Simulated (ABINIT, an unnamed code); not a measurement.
# Quasiparticle gap of WO3 (Pm-3m) in ABINIT, part 2 of 3

How does a plane-wave GW calculation on WO3 (Pm-3m) run from the first input to the gap?

ABINIT 10.8.3; LDA and many-body steps on it, plane waves. Known limits of the many-body steps: not at the basis limit; no spin-orbit coupling; coarse k mesh.

So far. Step 2 (Ground state): The gap is indirect, with the least direct gap 1.06 eV higher.

### Step 3. Bands along the symmetry lines

Level of this step: DFT, LDA, plane waves, norm-conserving pseudopotentials (ABINIT).

The cheap functional maps the bands first; the places of the edges decide which points the dearer methods must see.

run.abi

```
acell 3*1.0 Angstrom
rprim 
  3.806204750000 0.000000000000 0.000000000000
  0.000000000000 3.806204750000 0.000000000000
  0.000000000000 0.000000000000 3.806204750000
ntypat 2
znucl 74 8
natom 4
typat 1 2 2 2
xred 
  0.000000000000 0.000000000000 0.000000000000
  0.000000000000 0.000000000000 0.500000000000
  0.000000000000 0.500000000000 0.000000000000
  0.500000000000 0.000000000000 0.000000000000
pp_dirpath "pseudos"
pseudos "W.upf, O.upf"
ecut 36
iscf -2
irdden 1
kptopt 0
nkpt 50
kpt 
  0.00000000 0.00000000 0.00000000
  0.00000000 0.06250000 0.00000000
  0.00000000 0.12500000 0.00000000
  0.00000000 0.18750000 0.00000000
  0.00000000 0.25000000 0.00000000
  0.00000000 0.31250000 0.00000000
  0.00000000 0.37500000 0.00000000
  0.00000000 0.43750000 0.00000000
  0.00000000 0.50000000 0.00000000
  0.06250000 0.50000000 0.00000000
  0.12500000 0.50000000 0.00000000
  0.18750000 0.50000000 0.00000000
  0.25000000 0.50000000 0.00000000
  0.31250000 0.50000000 0.00000000
  0.37500000 0.50000000 0.00000000
  0.43750000 0.50000000 0.00000000
  0.50000000 0.50000000 0.00000000
  0.43750000 0.43750000 0.00000000
  0.37500000 0.37500000 0.00000000
  0.31250000 0.31250000 0.00000000
  0.25000000 0.25000000 0.00000000
  0.18750000 0.18750000 0.00000000
  0.12500000 0.12500000 0.00000000
  0.06250000 0.06250000 0.00000000
  0.00000000 0.00000000 0.00000000
  0.06250000 0.06250000 0.06250000
  0.12500000 0.12500000 0.12500000
  0.18750000 0.18750000 0.18750000
  0.25000000 0.25000000 0.25000000
  0.31250000 0.31250000 0.31250000
  0.37500000 0.37500000 0.37500000
  0.43750000 0.43750000 0.43750000
  0.50000000 0.50000000 0.50000000
  0.43750000 0.50000000 0.43750000
  0.37500000 0.50000000 0.37500000
  0.31250000 0.50000000 0.31250000
  0.25000000 0.50000000 0.25000000
  0.18750000 0.50000000 0.18750000
  0.12500000 0.50000000 0.12500000
  0.06250000 0.50000000 0.06250000
  0.00000000 0.50000000 0.00000000
  0.50000000 0.50000000 0.50000000
  0.50000000 0.50000000 0.43750000
  0.50000000 0.50000000 0.37500000
  0.50000000 0.50000000 0.31250000
  0.50000000 0.50000000 0.25000000
  0.50000000 0.50000000 0.18750000
  0.50000000 0.50000000 0.12500000
  0.50000000 0.50000000 0.06250000
  0.50000000 0.50000000 0.00000000
istwfk *1
nband 23
nbdbuf 2
tolwfr 1e-08
nstep 40
prtwf 0
prtvol 0
indata_prefix "in"
outdata_prefix "out"
tmpdata_prefix "tmp"
```

Launch:

```bash
OMP_NUM_THREADS=1 mpirun -n 4 abinit run.abi > log
```

Numbers of over 12 decimals in the logs are rounded to 6 here.

Output:

```text
.Version 10.8.3 of ABINIT. v10.8.2 released Aug 2026.

 Symmetries : space group Pm -3 m (#221); Bravais cP (primitive cubic)
[... echo of the input left out ...]
== DATASET  1 ==================================================================
-   mpi_nproc: 4, omp_nthreads: 1 (-1 if OMP is not activated)

--- !DatasetInfo
iteration_state: {dtset: 1, }
dimensions: {natom: 4, nkpt: 50, mband: 23, nsppol: 1, nspinor: 1, nspden: 1, mpw: 3887, }
cutoff_energies: {ecut:  36.0, pawecutdg:  -1.0, }
electrons: {nelect:   3.20000000E+01, charge:   0.00000000E+00, occopt:   1.00000000E+00, tsmear:   1.00000000E-02, }

 Real(R)+Recip(G) space primitive vectors, cartesian coordinates (Bohr,Bohr^-1):
 R(1)=  7.1926846  0.0000000  0.0000000  G(1)=  0.1390301  0.0000000  0.0000000
 R(2)=  0.0000000  7.1926846  0.0000000  G(2)=  0.0000000  0.1390301  0.0000000
 R(3)=  0.0000000  0.0000000  7.1926846  G(3)=  0.0000000  0.0000000  0.1390301
 Unit cell volume ucvol=  3.7211146E+02 bohr^3
 Angles (23,13,12)=  9.00000000E+01  9.00000000E+01  9.00000000E+01 degrees

 getcut: wavevector=  0.0000  0.0000  0.0000  ngfft=  40  40  40
         ecut(hartree)=     36.000   => boxcut(ratio)=   2.05898

--- Pseudopotential description ------------------------------------------------
- W Generated using ONCVPSP code by D. R. Hamann
- 74.00000  14.00000  180309                  znucl, zion, pspdat
12 -1012 3 -1 1380                            pspcod,pspxc,lmax,lloc,mmax
     nproj     2     2     2     2
  pspatm : epsatm=   11.27607432
         --- l  ekb(1:nproj) -->
             0   13.067706    1.861453
             1    9.142164    1.419943
             2    4.508223    0.515609
[...]
pspatm: atomic psp has been read  and splines computed

- O Generated using ONCVPSP code by D. R. Hamann
-  8.00000   6.00000  201201                  znucl, zion, pspdat
12 -1012 2 -1 926                             pspcod,pspxc,lmax,lloc,mmax
     nproj     2     2     1     0
  pspatm : epsatm=    6.27558587
         --- l  ekb(1:nproj) -->
[...]
2   -1.033686
 pspatm: atomic psp has been read  and splines computed

--------------------------------------------------------------------------------

================================================================================
 prteigrs : about to open file out_EIG
 Non-SCF case, kpt    1 (  0.00000  0.00000  0.00000), residuals and eigenvalues=
  6.89E-09  1.75E-09  2.44E-09  5.13E-09  6.73E-09  2.33E-09  5.49E-09  2.55E-09
  4.71E-09  6.33E-09  3.96E-09  5.61E-09  6.54E-09  2.21E-09  6.02E-09  5.72E-09
  2.36E-09  4.82E-09  8.48E-09  9.26E-09  4.60E-09  3.34E-09  5.64E-05
 -2.6210E+00 -1.3049E+00 -1.3049E+00 -1.3049E+00 -5.3834E-01 -5.0744E-01
 -5.0744E-01  1.2308E-02  1.2308E-02  1.2308E-02  8.4199E-02  8.4199E-02
  8.4199E-02  8.8370E-02  8.8370E-02  8.8370E-02  1.4724E-01  1.4724E-01
[...]
3.2730E-01  3.9790E-01  5.0385E-01  5.7394E-01  5.7397E-01
 Non-SCF case, kpt   50 (  0.50000  0.50000  0.00000), residuals and eigenvalues=
[...]
-4.5975E-01 -1.3641E-01 -1.2532E-01 -7.6231E-02 -2.3487E-03 -2.3487E-03
  4.4301E-02  5.6534E-02  5.6534E-02  1.2705E-01  2.7753E-01  2.7753E-01
  3.2727E-01  3.8839E-01  5.0678E-01  5.7263E-01  5.7269E-01

--- !ResultsGS
iteration_state: {dtset: 1, }
comment   : Summary of ground state results
lattice_vectors:
- [  7.1926846,   0.0000000,   0.0000000, ]
- [  0.0000000,   7.1926846,   0.0000000, ]
- [  0.0000000,   0.0000000,   7.1926846, ]
lattice_lengths: [   7.19268,    7.19268,    7.19268, ]
lattice_angles: [ 90.000,  90.000,  90.000, ] # degrees, (23, 13, 12)
lattice_volume:   3.7211146E+02
convergence: {deltae:  0.000E+00, res2:  0.000E+00, residm:  9.983E-09, diffor:  0.000E+00, }
etotal    :  -1.25525933E+02
entropy   :   0.00000000E+00
fermie    :   1.27486584E-01
cartesian_stress_tensor: null
pressure_GPa: null
xred      :
- [  0.0000E+00,   0.0000E+00,   0.0000E+00,  W]
- [  0.0000E+00,   0.0000E+00,   5.0000E-01,  O]
- [  0.0000E+00,   5.0000E-01,   0.0000E+00,  O]
- [  5.0000E-01,   0.0000E+00,   0.0000E+00,  O]
cartesian_forces: null
force_length_stats: {min: null, max: null, mean: null, }

 Integrated electronic density in atomic spheres:
 ------------------------------------------------
 Atom  Sphere_radius  Integrated_density
[...]
================================================================================

 ----iterations are completed or convergence reached----

 Mean square residual over all n,k,spin=   52.411E-10; max=  99.826E-10
 reduced coordinates (array xred) for    4 atoms
[...]
0.000000000000      0.500000000000      0.000000000000
       0.500000000000      0.000000000000      0.000000000000

 cartesian coordinates (angstrom) at end:
    1      0.000000     0.000000     0.000000
    2      0.000000     0.000000     1.903102
    3      0.000000     1.903102     0.000000
    4      1.903102     0.000000     0.000000
 length scales=  1.889726125908  1.889726125908  1.889726125908 bohr
              =  1.000000000000  1.000000000000  1.000000000000 angstroms
 prteigrs : about to open file out_EIG
 Eigenvalues (hartree) for nkpt=  50  k points:
 kpt#   1, nband= 23, wtk=  1.00000, kpt=  0.0000  0.0000  0.0000 (reduced coord)
[...]
kpt#   2, nband= 23, wtk=  1.00000, kpt=  0.0000  0.0625  0.0000 (reduced coord)
[...]
kpt#   3, nband= 23, wtk=  1.00000, kpt=  0.0000  0.1250  0.0000 (reduced coord)
[...]
kpt#  49, nband= 23, wtk=  1.00000, kpt=  0.5000  0.5000  0.0625 (reduced coord)
[...]
0.27866    0.27866    0.32730    0.39790    0.50385    0.57394    0.57397
 kpt#  50, nband= 23, wtk=  1.00000, kpt=  0.5000  0.5000  0.0000 (reduced coord)
  -2.62095   -1.30739   -1.30739   -1.30460   -0.51592   -0.45975   -0.45975   -0.13641
  -0.12532   -0.07623   -0.00235   -0.00235    0.04430    0.05653    0.05653    0.12705
   0.27753    0.27753    0.32727    0.38839    0.50678    0.57263    0.57269

== END DATASET(S) ==============================================================
================================================================================

 -outvars: echo values of variables after computation  --------
            nband          23
             nkpt          50
          spgroup         221
 [... the other variables as echoed above ...]

 Calculation completed.
```

This step gave:

```
gap                        : 0.5374 eV
k of the valence top       : 0.5, 0.5, 0.5
k of the conduction bottom : 0, 0, 0
least direct gap           : 1.602 eV
```

The gap is 0.537 eV, as in the run before at this level.

Electronic bands along the path, in eV, zero at the top of the highest filled band:

| point | band 13 | band 14 | band 15 | band 16 | band 17 | band 18 | band 19 | band 20 |
| --- | --- | --- | --- | --- | --- | --- | --- | --- |
| Γ | -1.18 | -1.06 | -1.06 | -1.06 | 0.54 | 0.54 | 0.54 | 5.64 |
| X | -2.49 | -1.48 | -1.08 | -1.08 | 0.59 | 4.06 | 4.06 | 5.66 |
| M | -2.26 | -1.93 | -1.93 | -0.01 | 4.08 | 4.08 | 5.44 | 7.10 |
| Γ | -1.18 | -1.06 | -1.06 | -1.06 | 0.54 | 0.54 | 0.54 | 5.64 |
| R | -5.44 | 0.00 | 0.00 | 0.00 | 5.46 | 5.46 | 5.46 | 8.74 |
| X | -2.49 | -1.48 | -1.08 | -1.08 | 0.59 | 4.06 | 4.06 | 5.66 |
| jump to R | -5.44 | 0.00 | 0.00 | 0.00 | 5.46 | 5.46 | 5.46 | 8.74 |
| M | -2.26 | -1.93 | -1.93 | -0.01 | 4.08 | 4.08 | 5.44 | 7.10 |

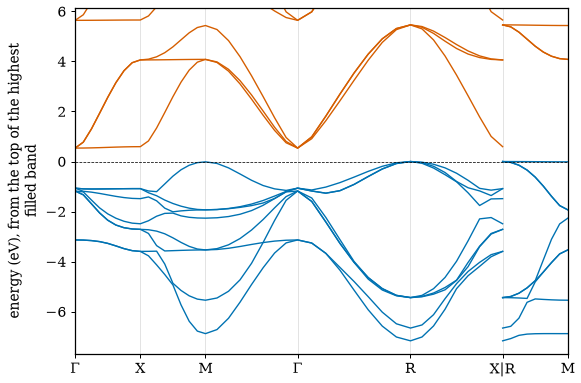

Electronic bands along the path; lines of filled and empty bands in two colours.

### Step 4. Empty states on the mesh, 4×4×4 mesh, 113 bands

The sums over transitions need many empty states on a uniform mesh; this step solves for them.

run.abi

```
acell 3*1.0 Angstrom
rprim 
  3.806204750000 0.000000000000 0.000000000000
  0.000000000000 3.806204750000 0.000000000000
  0.000000000000 0.000000000000 3.806204750000
ntypat 2
znucl 74 8
natom 4
typat 1 2 2 2
xred 
  0.000000000000 0.000000000000 0.000000000000
  0.000000000000 0.000000000000 0.500000000000
  0.000000000000 0.500000000000 0.000000000000
  0.500000000000 0.000000000000 0.000000000000
pp_dirpath "pseudos"
pseudos "W.upf, O.upf"
ecut 36
ngkpt 4 4 4
nshiftk 1
shiftk 0 0 0
kptopt 1
chksymbreak 0
irdden 1
istwfk *1
nband 113
prtvol 0
optdriver 6
gwr_task "HDIAGO"
paral_kgb 0
occopt 1
indata_prefix "in"
outdata_prefix "out"
tmpdata_prefix "tmp"
```

Output:

```text
[banner, memory and clock lines left out]
.Version 10.8.3 of ABINIT. v10.8.2 released Aug 2026.

 Symmetries : space group Pm -3 m (#221); Bravais cP (primitive cubic)
[... echo of the input left out ...]
== DATASET  1 ==================================================================
-   mpi_nproc: 4, omp_nthreads: 1 (-1 if OMP is not activated)

--- !DatasetInfo
iteration_state: {dtset: 1, }
dimensions: {natom: 4, nkpt: 10, mband: 113, nsppol: 1, nspinor: 1, nspden: 1, mpw: 3887, }
cutoff_energies: {ecut:  36.0, pawecutdg:  -1.0, }
electrons: {nelect:   3.20000000E+01, charge:   0.00000000E+00, occopt:   1.00000000E+00, tsmear:   1.00000000E-02, }

.Using double precision arithmetic; gwpc =  8

- Reading GS density from: in_DEN

--- Pseudopotential description ------------------------------------------------
- W Generated using ONCVPSP code by D. R. Hamann
- 74.00000  14.00000  180309                  znucl, zion, pspdat
12 -1012 3 -1 1380                            pspcod,pspxc,lmax,lloc,mmax
     nproj     2     2     2     2
  pspatm : epsatm=   11.27607432
         --- l  ekb(1:nproj) -->
             0   13.067706    1.861453
             1    9.142164    1.419943
             2    4.508223    0.515609
             3   39.053655    1.175392
 pspatm: atomic psp has been read  and splines computed

- O Generated using ONCVPSP code by D. R. Hamann
-  8.00000   6.00000  201201                  znucl, zion, pspdat
12 -1012 2 -1 926                             pspcod,pspxc,lmax,lloc,mmax
     nproj     2     2     1     0
  pspatm : epsatm=    6.27558587
         --- l  ekb(1:nproj) -->
             0    6.026028    0.816167
             1   -4.798959   -1.172522
             2   -1.033686
 pspatm: atomic psp has been read  and splines computed

   9.63290622E+02                                ecore*ucvol(ha*bohr**3)

 Total charge density [el/Bohr^3]
)     Maximum=    9.3561E-01  at reduced coord.    0.5000    0.9500    0.9500
)     Minimum=    3.4363E-04  at reduced coord.    0.5000    0.5000    0.5000
   Integrated=    3.2000E+01

 === KS gaps after direct diagonalization ===
 Indirect band gap semiconductor
 Fundamental gap:     0.538 (eV)
   VBM:     3.469 (eV) at k: [ 5.0000E-01,  5.0000E-01,  5.0000E-01]
   CBM:     4.007 (eV) at k: [ 0.0000E+00,  0.0000E+00,  0.0000E+00]
 Direct gap:         1.602 (eV) at k: [ 0.0000E+00,  0.0000E+00,  0.0000E+00]

== END DATASET(S) ==============================================================

 -outvars: echo values of variables after computation  --------
           etotal      0.0000000000E+00
            nband         113
             nkpt          10
          spgroup         221
 [... the other variables as echoed above ...]

 Calculation completed.
```

Numbers from this step:

- gap: 0.5376 eV
- k of the valence top: 0.5, 0.5, 0.5
- k of the conduction bottom: 0, 0, 0
- least direct gap: 1.602 eV
- k points computed: 10
- lowest point of the top converged band, above the valence top: 71.9921 eV

On this mesh the gap is 0.538 eV.

### Step 5. Screening, 4×4×4 mesh, 105 bands, screening to 176.9 eV

The RPA dielectric matrix is built and inverted for each q.

This step: RPA screening on LDA, plane waves, norm-conserving pseudopotentials.

run.abi: that of step 4 with these lines changed.

```diff
@@ -22,10 +22,11 @@
 chksymbreak 0
-irdden 1
 istwfk *1
-nband 113
-prtvol 0
-optdriver 6
-gwr_task "HDIAGO"
-paral_kgb 0
 occopt 1
+irdwfk 1
+optdriver 3
+nband 105
+ecuteps 6.5
+inclvkb 2
+awtr 1
+symchi 1
 indata_prefix "in"
```

Output:

```text
.Version 10.8.3 of ABINIT. v10.8.2 released Aug 2026.

 Symmetries : space group Pm -3 m (#221); Bravais cP (primitive cubic)
[... echo of the input left out ...]
== DATASET  1 ==================================================================
-   mpi_nproc: 4, omp_nthreads: 1 (-1 if OMP is not activated)

--- !DatasetInfo
iteration_state: {dtset: 1, }
dimensions: {natom: 4, nkpt: 10, mband: 105, nsppol: 1, nspinor: 1, nspden: 1, mpw: 3887, }
cutoff_energies: {ecut:  36.0, pawecutdg:  -1.0, }
electrons: {nelect:   3.20000000E+01, charge:   0.00000000E+00, occopt:   1.00000000E+00, tsmear:   1.00000000E-02, }

 SCREENING: Calculation of the susceptibility and dielectric matrices

 Based on a program developped by R.W. Godby, V. Olevano, G. Onida, and L. Reining.
 Incorporated in ABINIT by V. Olevano, G.-M. Rignanese, and M. Torrent.
.Using double precision arithmetic ; gwpc =  8

[... cell and pseudopotentials left out ...]
--------------------------------------------------------------------------------

 ==== K-mesh for the wavefunctions ====
 Number of points in the irreducible wedge :    10
[... list of points left out ...]
 Together with 48 symmetry operations and time-reversal symmetry
 yields    64 points in the full Brillouin Zone.

 ==== Q-mesh for the screening function ====
 Number of points in the irreducible wedge :    10
[... list of points left out ...]
 Together with 48 symmetry operations and time-reversal symmetry
 yields    64 points in the full Brillouin Zone.

 setmesh: FFT mesh size selected  =    27x   27x   27
          total number of points  =        19683

 vcoul_init : cutoff-mode = AUXILIARY_FUNCTION
 q-points for optical limit:   1
     1)      0.000010    0.000020    0.000030

- screening: taking advantage of time-reversal symmetry
- Maximum band index for partially occupied states nbvw = 16
- Remaining bands to be divided among processors   nbcw = 89
- Number of bands treated by each node ~22

 Number of electrons calculated from density =   32.0000; Expected =   32.0000
 average of density, n =  0.085996
 r_s =    1.4054
 omega_plasma =   28.2875 [eV]

 calculating chi0 at frequencies [eV] :
  1    0.000000E+00    0.000000E+00
  2    0.000000E+00    2.828747E+01

--------------------------------------------------------------------------------
  q-point number  1        q = ( 0.000000, 0.000000, 0.000000) [r.l.u.]
--------------------------------------------------------------------------------
[... chi0 elements left out ...]
 For q-point:  0.000010 0.000020 0.000030
  dielectric constant =  16.5312
  dielectric constant without local fields =  17.2669

  Average fulfillment of the sum rule on Im[epsilon] for q-point    1 :     66.70  [%]
[... wings left out ...]
  q-point number  2        q = ( 0.250000, 0.000000, 0.000000) [r.l.u.]
--------------------------------------------------------------------------------
[... chi0 elements left out ...]
  Average fulfillment of the sum rule on Im[epsilon] for q-point    2 :     81.59  [%]

 [... 8 further q-points ...]
```

Hardware: 4 MPI ranks.

This step gave:

```yaml
eps_infinity_with_local_fields_on_this_mesh_along_the_program_s_q_direction: 16.53
the_same_without_local_fields: 17.27
plasma_frequency: 28.29 eV
plane_waves_in_the_screening_matrix: 305
```

Local fields lower ε∞ by 4 %. On a Γ-centred mesh this coarse the value itself is usually too large, while a short band sum pulls it down.

[end of part 2 of 3]

[Paths, hosts, dates, memory and timing lines, banners, echoed tables and standing remarks are left out of the program output.]

[Logs are printed without paths, hosts, clocks, repeated set-up lines and the standing remarks that a program may print on its own settings, such as how far it seeks lower states.]

[Runs of the session that timed out or met a known fault of the program may be left out.]

[Hosts, paths, dates, database ids (printed as entryN), source tags and the programs' standing remarks are cut or masked in the printed files.]

[G0W0 gaps are taken among the corrected bands and points alone; a level outside them can change the order at an edge.]

[Where the unnamed code stands beside ABINIT at settings called matched, ABINIT's density can come from a denser mesh and the files from another edition; pairs whose starting gaps differed by over 0.03 eV were left out, so agreement reads better than it is.]
